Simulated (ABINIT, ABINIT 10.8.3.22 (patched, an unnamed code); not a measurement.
# Quasiparticle gap of BaS (Fm-3m) in ABINIT

Aim: the G0W0 gap of BaS (Fm-3m) on LDA, step by step.

Calculated with ABINIT 10.8.3.22 (patched build); LDA and many-body steps on it, plane waves.

### Step 1. Set-up

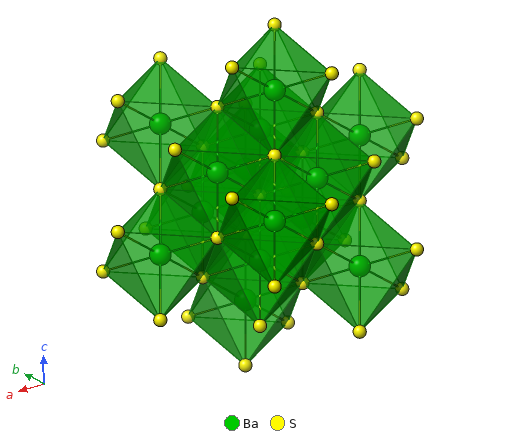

The starting structure, seen from a free direction (barium green, sulfur yellow). This picture shows the conventional cell, with its axes. Some periodic images of atoms are drawn too.

The cell and positions come from the Crystallography Open Database and are kept as given unless a step says otherwise. Spin-orbit coupling is left out unless a step names it.

### Step 2. Ground state

This step: ABINIT 10.8.3.22 (patched build); DFT, LDA, plane waves, norm-conserving pseudopotentials.

The ground-state density comes first.

Input file run.abi:

```
acell 3*1.0 Angstrom
rprim 
  0.000000000000 3.193750000000 3.193750000000
  3.193750000000 0.000000000000 3.193750000000
  3.193750000000 3.193750000000 0.000000000000
ntypat 2
znucl 56 16
natom 2
typat 1 2
xred 
  0.000000000000 0.000000000000 0.000000000000
  0.500000000000 0.500000000000 0.500000000000
pp_dirpath "pseudos"
pseudos "Ba.upf, S.upf"
ecut 21
ngkpt 6 6 6
nshiftk 1
shiftk 0 0 0
kptopt 1
chksymbreak 0
nband 13
occopt 1
tolvrs 1e-10
nstep 60
prtwf 0
optforces 0
optstress 0
indata_prefix "in"
outdata_prefix "out"
tmpdata_prefix "tmp"
```

On the command line:

```console
$ abinit run.abi > log
```

Numbers of over 12 decimals in the logs are rounded to 6 here.

The program printed:

```text
.Version 10.8.3.22 of ABINIT. v10.8.2 released Aug 2026.

 Symmetries : space group Fm -3 m (#225); Bravais cF (face-center cubic)
================================================================================
 Values of the parameters that define the memory need of the present run
     intxc =       0    ionmov =       0      iscf =       7    lmnmax =       6
     lnmax =       6     mgfft =      36  mpssoang =       3    mqgrid =    3001
     natom =       2  nloc_mem =       1    nspden =       1   nspinor =       1
    nsppol =       1      nsym =      48    n1xccc =    2501    ntypat =       2
    occopt =       1   xclevel =       1
-    mband =          13        mffmem =           1         mkmem =          16
       mpw =        2030          nfft =       46656          nkpt =          16
================================================================================
  Rough estimation (10% accuracy) of disk space for files :
================================================================================

--------------------------------------------------------------------------------
------------- Echo of variables that govern the present computation ------------
--------------------------------------------------------------------------------
 -outvars: echo values of preprocessed input variables --------
            acell      1.8897261259E+00  1.8897261259E+00  1.8897261259E+00 Bohr

      chksymbreak           0
             ecut      2.10000000E+01 Hartree
-          fftalg         112

              ixc       -1012
              kpt      0.00000000E+00  0.00000000E+00  0.00000000E+00
                       1.66666667E-01  0.00000000E+00  0.00000000E+00
                       3.33333333E-01  0.00000000E+00  0.00000000E+00
                       5.00000000E-01  0.00000000E+00  0.00000000E+00
                       1.66666667E-01  1.66666667E-01  0.00000000E+00
                       3.33333333E-01  1.66666667E-01  0.00000000E+00
                       5.00000000E-01  1.66666667E-01  0.00000000E+00
                      -3.33333333E-01  1.66666667E-01  0.00000000E+00
                      -1.66666667E-01  1.66666667E-01  0.00000000E+00
   [... 5 further rows ...]
                      -3.33333333E-01  3.33333333E-01  1.66666667E-01
                      -3.33333333E-01  5.00000000E-01  1.66666667E-01
         kptrlatt        6    0    0      0    6    0      0    0    6
          kptrlen      5.12113274E+01
P           mkmem          16
            natom           2
            nband          13
            ngfft          36      36      36
             nkpt          16
            nstep          60
             nsym          48
           ntypat           2
              occ      2.000000  2.000000  2.000000  2.000000  2.000000  2.000000
                       2.000000  2.000000  0.000000  0.000000  0.000000  0.000000
                       0.000000
        optforces           0
        optstress           0
            prtwf           0
            rprim      0.0000000000E+00  3.1937500000E+00  3.1937500000E+00
[...]
spgroup         225

           tolvrs      1.00000000E-10

             xred      0.0000000000E+00  0.0000000000E+00  0.0000000000E+00
[...]
znucl       56.00000   16.00000

================================================================================

 chkinp: Checking input parameters for consistency.

================================================================================
== DATASET  1 ==================================================================
-   mpi_nproc: 1, omp_nthreads: -1 (-1 if OMP is not activated)

--- !DatasetInfo
iteration_state: {dtset: 1, }
dimensions: {natom: 2, nkpt: 16, mband: 13, nsppol: 1, nspinor: 1, nspden: 1, mpw: 2030, }
cutoff_energies: {ecut:  21.0, pawecutdg:  -1.0, }
electrons: {nelect:   1.60000000E+01, charge:   0.00000000E+00, occopt:   1.00000000E+00, tsmear:   1.00000000E-02, }

 Real(R)+Recip(G) space primitive vectors, cartesian coordinates (Bohr,Bohr^-1):
 R(1)=  0.0000000  6.0353128  6.0353128  G(1)= -0.0828457  0.0828457  0.0828457
 R(2)=  6.0353128  0.0000000  6.0353128  G(2)=  0.0828457 -0.0828457  0.0828457
 R(3)=  6.0353128  6.0353128  0.0000000  G(3)=  0.0828457  0.0828457 -0.0828457
 Unit cell volume ucvol=  4.3967255E+02 bohr^3
 Angles (23,13,12)=  6.00000000E+01  6.00000000E+01  6.00000000E+01 degrees

 getcut: wavevector=  0.0000  0.0000  0.0000  ngfft=  36  36  36
         ecut(hartree)=     21.000   => boxcut(ratio)=   2.04462

--- Pseudopotential description ------------------------------------------------
- Ba Generated using ONCVPSP code by D. R. Hamann
- 56.00000  10.00000  180309                  znucl, zion, pspdat
12 -1012 2 -1 1912                            pspcod,pspxc,lmax,lloc,mmax
     nproj     2     2     2
  pspatm : epsatm=   25.95172157
         --- l  ekb(1:nproj) -->
[...]
pspatm: atomic psp has been read  and splines computed

- S Generated using ONCVPSP code by D. R. Hamann
- 16.00000   6.00000  180309                  znucl, zion, pspdat
12 -1012 2 -1 1132                            pspcod,pspxc,lmax,lloc,mmax
     nproj     2     2     2
  pspatm : epsatm=    8.64647033
         --- l  ekb(1:nproj) -->
[...]
2   -2.858321   -0.603195
 pspatm: atomic psp has been read  and splines computed

   5.53571070E+02                                ecore*ucvol(ha*bohr**3)
--------------------------------------------------------------------------------

_setup2: Arith. and geom. avg. npw (full set) are    2024.069    2024.057

================================================================================

--- !BeginCycle
iteration_state: {dtset: 1, }
solver: {iscf: 7, nstep: 60, nline: 4, wfoptalg: 0, }
tolerances: {tolvrs: 1.00E-10, }

     iter   Etot(hartree)      deltaE(h)  residm     vres2
 ETOT  1  -39.345362869927    -3.935E+01 2.207E-02 1.157E+02
 ETOT  2  -39.377119259255    -3.176E-02 1.480E-02 2.382E+01
 ETOT  3  -39.384068487205    -6.949E-03 6.597E-04 1.955E-01
 ETOT  4  -39.384114201425    -4.571E-05 2.772E-04 1.442E-03
 ETOT  5  -39.384114348094    -1.467E-07 5.393E-05 1.471E-04
 ETOT  6  -39.384114378538    -3.044E-08 2.310E-05 3.246E-06
 ETOT  7  -39.384114378862    -3.242E-10 2.049E-05 1.253E-07
 ETOT  8  -39.384114378895    -3.290E-11 9.496E-06 1.165E-09
 ETOT  9  -39.384114378895     3.979E-13 8.454E-06 1.167E-11

 At SCF step    9       vres2   =  1.17E-11 < tolvrs=  1.00E-10 =>converged.

--- !ResultsGS
iteration_state: {dtset: 1, }
comment   : Summary of ground state results
lattice_vectors:
- [  0.0000000,   6.0353128,   6.0353128, ]
- [  6.0353128,   0.0000000,   6.0353128, ]
- [  6.0353128,   6.0353128,   0.0000000, ]
lattice_lengths: [   8.53522,    8.53522,    8.53522, ]
lattice_angles: [ 60.000,  60.000,  60.000, ] # degrees, (23, 13, 12)
lattice_volume:   4.3967255E+02
convergence: {deltae:  3.979E-13, res2:  1.167E-11, residm:  8.454E-06, diffor:  0.000E+00, }
etotal    :  -3.93841144E+01
entropy   :   0.00000000E+00
fermie    :   1.28490472E-01
cartesian_stress_tensor: null
pressure_GPa: null
xred      :
- [  0.0000E+00,   0.0000E+00,   0.0000E+00, Ba]
- [  5.0000E-01,   5.0000E-01,   5.0000E-01,  S]
cartesian_forces: null
force_length_stats: {min: null, max: null, mean: null, }

 Integrated electronic density in atomic spheres:
 ------------------------------------------------
 Atom  Sphere_radius  Integrated_density
    1        2.00000          5.25005712
    2        2.00000          3.88546442
================================================================================

 ----iterations are completed or convergence reached----

 Mean square residual over all n,k,spin=   79.903E-09; max=  84.544E-07
 reduced coordinates (array xred) for    2 atoms
       0.000000000000      0.000000000000      0.000000000000
       0.500000000000      0.500000000000      0.500000000000
 rms dE/dt=  0.0000E+00; max dE/dt=  0.0000E+00; dE/dt below (all hartree)
    1       0.000000000000      0.000000000000      0.000000000000
    2       0.000000000000      0.000000000000      0.000000000000

 cartesian coordinates (angstrom) at end:
    1      0.000000     0.000000     0.000000
    2      3.193750     3.193750     3.193750
 length scales=  1.889726125908  1.889726125908  1.889726125908 bohr
              =  1.000000000000  1.000000000000  1.000000000000 angstroms
 prteigrs : about to open file out_EIG
 Fermi (or HOMO) energy (hartree) =   0.12849   Average Vxc (hartree)=  -0.33729
 Eigenvalues (hartree) for nkpt=  16  k points:
 kpt#   1, nband= 13, wtk=  0.00463, kpt=  0.0000  0.0000  0.0000 (reduced coord)
  -0.83003   -0.27821   -0.27821   -0.27821   -0.25031    0.12849    0.12849    0.12849
   0.25058    0.26618    0.26618    0.26618    0.30232
 prteigrs : prtvol=0 or 1, do not print more k-points.

--- !EnergyTerms
iteration_state     : {dtset: 1, }
comment             : Components of total free energy in Hartree
kinetic             :  1.03748933747366E+01
hartree             :  4.57530464122946E+00
xc                  : -9.85663958915363E+00
Ewald energy        : -3.12456541786108E+01
psp_core            :  1.25905306829762E+00
local_psp           : -1.95224739187238E+01
non_local_psp       :  5.03140222332993E+00
total_energy        : -3.93841143788947E+01
total_energy_eV     : -1.07169634832000E+03
band_energy         : -3.26265714020685E+00

== END DATASET(S) ==============================================================
================================================================================

 -outvars: echo values of variables after computation  --------
           etotal     -3.9384114379E+01
            nband          13
             nkpt          16
          spgroup         225
 [... the other variables as echoed above ...]

 Calculation completed.
```

Wall time 13 s (1 MPI rank of Arm Neoverse V1, shared host); peak memory 0.07 GiB.

This step gave:

```
total energy               : -1071.6963 eV
gap                        : 1.948 eV
k of the valence top       : 0, 0, 0
k of the conduction bottom : 0.5, 0.5, 0
least direct gap           : 2.079 eV
```

The gap is indirect, with the least direct gap 0.13 eV higher.

### Step 3. Bands along the symmetry lines

The cheap functional maps the bands first; the places of the edges decide which points the dearer methods must see.

Input file run.abi:

```
acell 3*1.0 Angstrom
rprim 
  0.000000000000 3.193750000000 3.193750000000
  3.193750000000 0.000000000000 3.193750000000
  3.193750000000 3.193750000000 0.000000000000
ntypat 2
znucl 56 16
natom 2
typat 1 2
xred 
  0.000000000000 0.000000000000 0.000000000000
  0.500000000000 0.500000000000 0.500000000000
pp_dirpath "pseudos"
pseudos "Ba.upf, S.upf"
ecut 21
iscf -2
irdden 1
kptopt 0
nkpt 50
kpt 
  0.00000000 0.00000000 0.00000000
  0.06250000 0.00000000 0.06250000
  0.12500000 0.00000000 0.12500000
  0.18750000 0.00000000 0.18750000
  0.25000000 0.00000000 0.25000000
  0.31250000 0.00000000 0.31250000
  0.37500000 0.00000000 0.37500000
  0.43750000 0.00000000 0.43750000
  0.50000000 0.00000000 0.50000000
  0.51562500 0.03125000 0.51562500
  0.53125000 0.06250000 0.53125000
  0.54687500 0.09375000 0.54687500
  0.56250000 0.12500000 0.56250000
  0.57812500 0.15625000 0.57812500
  0.59375000 0.18750000 0.59375000
  0.60937500 0.21875000 0.60937500
  0.62500000 0.25000000 0.62500000
  0.37500000 0.37500000 0.75000000
  0.32812500 0.32812500 0.65625000
  0.28125000 0.28125000 0.56250000
  0.23437500 0.23437500 0.46875000
  0.18750000 0.18750000 0.37500000
  0.14062500 0.14062500 0.28125000
  0.09375000 0.09375000 0.18750000
  0.04687500 0.04687500 0.09375000
  0.00000000 0.00000000 0.00000000
  0.06250000 0.06250000 0.06250000
  0.12500000 0.12500000 0.12500000
  0.18750000 0.18750000 0.18750000
  0.25000000 0.25000000 0.25000000
  0.31250000 0.31250000 0.31250000
  0.37500000 0.37500000 0.37500000
  0.43750000 0.43750000 0.43750000
  0.50000000 0.50000000 0.50000000
  0.50000000 0.46875000 0.53125000
  0.50000000 0.43750000 0.56250000
  0.50000000 0.40625000 0.59375000
  0.50000000 0.37500000 0.62500000
  0.50000000 0.34375000 0.65625000
  0.50000000 0.31250000 0.68750000
  0.50000000 0.28125000 0.71875000
  0.50000000 0.25000000 0.75000000
  0.50000000 0.21875000 0.71875000
  0.50000000 0.18750000 0.68750000
  0.50000000 0.15625000 0.65625000
  0.50000000 0.12500000 0.62500000
  0.50000000 0.09375000 0.59375000
  0.50000000 0.06250000 0.56250000
  0.50000000 0.03125000 0.53125000
  0.50000000 0.00000000 0.50000000
istwfk *1
nband 15
nbdbuf 2
tolwfr 1e-08
nstep 40
prtwf 0
prtvol 0
indata_prefix "in"
outdata_prefix "out"
tmpdata_prefix "tmp"
```

On the command line:

```console
$ abinit run.abi > log
```

The program printed:

```text
.Version 10.8.3.22 of ABINIT. v10.8.2 released Aug 2026.

 Symmetries : space group Fm -3 m (#225); Bravais cF (face-center cubic)
[... echo of the input left out ...]
== DATASET  1 ==================================================================
-   mpi_nproc: 1, omp_nthreads: -1 (-1 if OMP is not activated)

--- !DatasetInfo
iteration_state: {dtset: 1, }
dimensions: {natom: 2, nkpt: 50, mband: 15, nsppol: 1, nspinor: 1, nspden: 1, mpw: 2085, }
cutoff_energies: {ecut:  21.0, pawecutdg:  -1.0, }
electrons: {nelect:   1.60000000E+01, charge:   0.00000000E+00, occopt:   1.00000000E+00, tsmear:   1.00000000E-02, }

 Real(R)+Recip(G) space primitive vectors, cartesian coordinates (Bohr,Bohr^-1):
 R(1)=  0.0000000  6.0353128  6.0353128  G(1)= -0.0828457  0.0828457  0.0828457
 R(2)=  6.0353128  0.0000000  6.0353128  G(2)=  0.0828457 -0.0828457  0.0828457
 R(3)=  6.0353128  6.0353128  0.0000000  G(3)=  0.0828457  0.0828457 -0.0828457
 Unit cell volume ucvol=  4.3967255E+02 bohr^3
 Angles (23,13,12)=  6.00000000E+01  6.00000000E+01  6.00000000E+01 degrees

 getcut: wavevector=  0.0000  0.0000  0.0000  ngfft=  36  36  36
         ecut(hartree)=     21.000   => boxcut(ratio)=   2.04462

--- Pseudopotential description ------------------------------------------------
- Ba Generated using ONCVPSP code by D. R. Hamann
- 56.00000  10.00000  180309                  znucl, zion, pspdat
12 -1012 2 -1 1912                            pspcod,pspxc,lmax,lloc,mmax
     nproj     2     2     2
  pspatm : epsatm=   25.95172157
         --- l  ekb(1:nproj) -->
             0    6.668455    0.685657
             1    5.046948    0.410312
             2    2.551809    0.419281
 pspatm: atomic psp has been read  and splines computed

- S Generated using ONCVPSP code by D. R. Hamann
- 16.00000   6.00000  180309                  znucl, zion, pspdat
12 -1012 2 -1 1132                            pspcod,pspxc,lmax,lloc,mmax
     nproj     2     2     2
  pspatm : epsatm=    8.64647033
         --- l  ekb(1:nproj) -->
[...]
pspatm: atomic psp has been read  and splines computed

--------------------------------------------------------------------------------

================================================================================
 prteigrs : about to open file out_EIG
 Non-SCF case, kpt    1 (  0.00000  0.00000  0.00000), residuals and eigenvalues=
  5.65E-09  3.69E-09  4.09E-09  9.39E-09  8.32E-09  6.55E-09  6.71E-09  3.17E-09
  6.74E-09  1.70E-09  2.85E-09  9.96E-09  3.21E-09  3.41E-09  1.42E-08
 -8.3003E-01 -2.7821E-01 -2.7821E-01 -2.7821E-01 -2.5031E-01  1.2849E-01
  1.2849E-01  1.2849E-01  2.5058E-01  2.6618E-01  2.6618E-01  2.6618E-01
[...]
Non-SCF case, kpt    2 (  0.06250  0.00000  0.06250), residuals and eigenvalues=
  4.86E-09  1.69E-09  3.09E-09  5.36E-09  5.49E-09  4.92E-09  1.09E-09  1.66E-09
[...]
5.28E-09  1.08E-09  2.38E-09  3.31E-09  1.23E-09  6.87E-10  8.53E-10  4.05E-09
  4.81E-09  2.94E-09  2.73E-09  5.15E-09  3.82E-09  3.93E-09  8.39E-09
[...]
Non-SCF case, kpt   49 (  0.50000  0.03125  0.53125), residuals and eigenvalues=
[...]
Non-SCF case, kpt   50 (  0.50000  0.00000  0.50000), residuals and eigenvalues=
[...]
-8.2788E-01 -2.9672E-01 -2.8551E-01 -2.8551E-01 -2.4669E-01  1.0942E-01
  1.2368E-01  1.2368E-01  2.0008E-01  3.4389E-01  3.4543E-01  4.0259E-01
[...]
--- !ResultsGS
iteration_state: {dtset: 1, }
comment   : Summary of ground state results
lattice_vectors:
- [  0.0000000,   6.0353128,   6.0353128, ]
- [  6.0353128,   0.0000000,   6.0353128, ]
- [  6.0353128,   6.0353128,   0.0000000, ]
lattice_lengths: [   8.53522,    8.53522,    8.53522, ]
lattice_angles: [ 60.000,  60.000,  60.000, ] # degrees, (23, 13, 12)
lattice_volume:   4.3967255E+02
convergence: {deltae:  0.000E+00, res2:  0.000E+00, residm:  9.991E-09, diffor:  0.000E+00, }
etotal    :  -3.93841144E+01
entropy   :   0.00000000E+00
fermie    :   1.28490472E-01
cartesian_stress_tensor: null
pressure_GPa: null
xred      :
- [  0.0000E+00,   0.0000E+00,   0.0000E+00, Ba]
- [  5.0000E-01,   5.0000E-01,   5.0000E-01,  S]
cartesian_forces: null
force_length_stats: {min: null, max: null, mean: null, }

 Integrated electronic density in atomic spheres:
 ------------------------------------------------
 Atom  Sphere_radius  Integrated_density
[...]
================================================================================

 ----iterations are completed or convergence reached----

 Mean square residual over all n,k,spin=   46.636E-10; max=  99.913E-10
 reduced coordinates (array xred) for    2 atoms
       0.000000000000      0.000000000000      0.000000000000
       0.500000000000      0.500000000000      0.500000000000

 cartesian coordinates (angstrom) at end:
    1      0.000000     0.000000     0.000000
    2      3.193750     3.193750     3.193750
 length scales=  1.889726125908  1.889726125908  1.889726125908 bohr
              =  1.000000000000  1.000000000000  1.000000000000 angstroms
 prteigrs : about to open file out_EIG
 Eigenvalues (hartree) for nkpt=  50  k points:
 kpt#   1, nband= 15, wtk=  1.00000, kpt=  0.0000  0.0000  0.0000 (reduced coord)
[...]
kpt#   2, nband= 15, wtk=  1.00000, kpt=  0.0625  0.0000  0.0625 (reduced coord)
[...]
kpt#   3, nband= 15, wtk=  1.00000, kpt=  0.1250  0.0000  0.1250 (reduced coord)
[...]
kpt#  49, nband= 15, wtk=  1.00000, kpt=  0.5000  0.0313  0.5313 (reduced coord)
  -0.82788   -0.29662   -0.28620   -0.28562   -0.24573    0.10938    0.12203    0.12311
   0.20178    0.34475    0.34797    0.39631    0.40262    0.40363    0.43675
 kpt#  50, nband= 15, wtk=  1.00000, kpt=  0.5000  0.0000  0.5000 (reduced coord)
  -0.82788   -0.29672   -0.28551   -0.28551   -0.24669    0.10942    0.12368    0.12368
   0.20008    0.34389    0.34543    0.40259    0.40259    0.40410    0.43176

== END DATASET(S) ==============================================================
================================================================================

 -outvars: echo values of variables after computation  --------
            nband          15
             nkpt          50
          spgroup         225
 [... the other variables as echoed above ...]

 Calculation completed.
```

Elapsed: 20 s, on 1 MPI rank; peak memory 0.08 GiB.

Numbers from this step:

| Item | Value |
| --- | --- |
| gap | 1.948 eV |
| k of the valence top | 0, 0, 0 |
| k of the conduction bottom | 0.5, 0, 0.5 |
| least direct gap | 2.079 eV |

The gap is 1.948 eV, as in the run before at this level.

Electronic bands along the path, in eV, zero at the top of the highest filled band; v1 is the highest filled band, c1 the lowest empty one:

```csv
point,v4,v3,v2,v1,c1,c2,c3,c4
Γ,-10.31,0.00,0.00,0.00,3.32,3.75,3.75,3.75
X,-10.21,-0.52,-0.13,-0.13,1.95,5.86,5.90,7.46
U,-9.70,-0.97,-0.60,-0.54,3.14,5.82,6.52,6.67
jump to K,-9.70,-0.97,-0.60,-0.54,3.14,5.82,6.52,6.67
Γ,-10.31,0.00,0.00,0.00,3.32,3.75,3.75,3.75
L,-9.05,-1.99,-1.08,-1.08,5.43,5.45,6.23,6.23
W,-9.66,-1.13,-0.49,-0.49,4.14,4.14,6.22,6.76
X,-10.21,-0.52,-0.13,-0.13,1.95,5.86,5.90,7.46
```

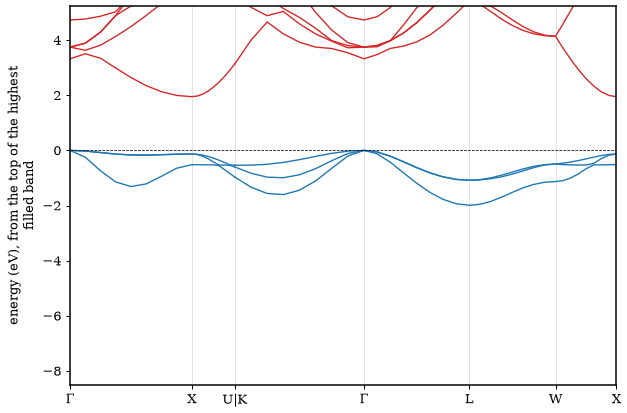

Electronic bands along the path; lines of filled and empty bands in two colours.

[end of part 1 of 2]

[Paths, hosts, dates, memory and timing lines, banners, echoed tables and standing remarks are left out of the program output.]

[Logs are printed without paths, hosts, clocks, repeated set-up lines and the standing remarks that a program may print on its own settings, such as how far it seeks lower states.]

[Runs of the session that timed out or met a known fault of the program may be left out.]

[Hosts, paths, dates, database ids (printed as entryN), source tags and the programs' standing remarks are cut or masked in the printed files.]

[G0W0 gaps are taken among the corrected bands and points alone; a level outside them can change the order at an edge.]

[Where the unnamed code stands beside ABINIT at settings called matched, ABINIT's density can come from a denser mesh and the files from another edition; pairs whose starting gaps differed by over 0.03 eV were left out, so agreement reads better than it is.]
